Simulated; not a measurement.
# Electron bands of CdTe under strain

CdTe, cubic, space group F4̄3m (No. 216), a = 6.410 Å. Calculated with the LDA functional (a plane-wave cutoff of 420 eV and 6 × 6 × 6 k-points). Changes of the cell edges count from the unstrained cell. Each panel has its zero at its own valence-band top.

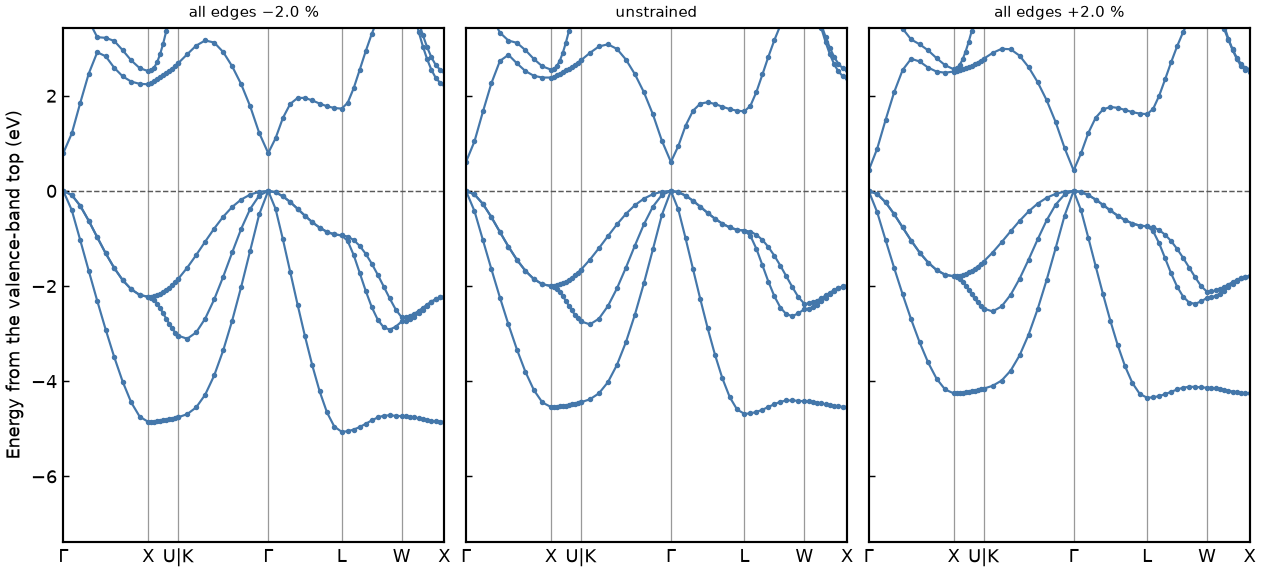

| cell | gap on the path (eV) | smallest vertical gap (eV) | valence top | conduction bottom |
| --- | --- | --- | --- | --- |
| all edges −2.0 % | 0.79 | 0.79 | Γ | Γ |
| unstrained | 0.61 | 0.61 | Γ | Γ |
| all edges +2.0 % | 0.43 | 0.43 | Γ | Γ |

The gap on this path is largest at all edges −2.0 %, 0.79 eV, and smallest at all edges +2.0 %, 0.43 eV. No spin–orbit coupling is included, which for Te changes the bands noticeably.

Measured cost of the runs behind these results (SCF and bands, LDA, CdTe, 2 atoms, k-mesh 6×6×6, cutoff 420 eV): 3 runs, 2.2 to 2.8 s each, on 14 threads of Arm Neoverse V2, shared host.
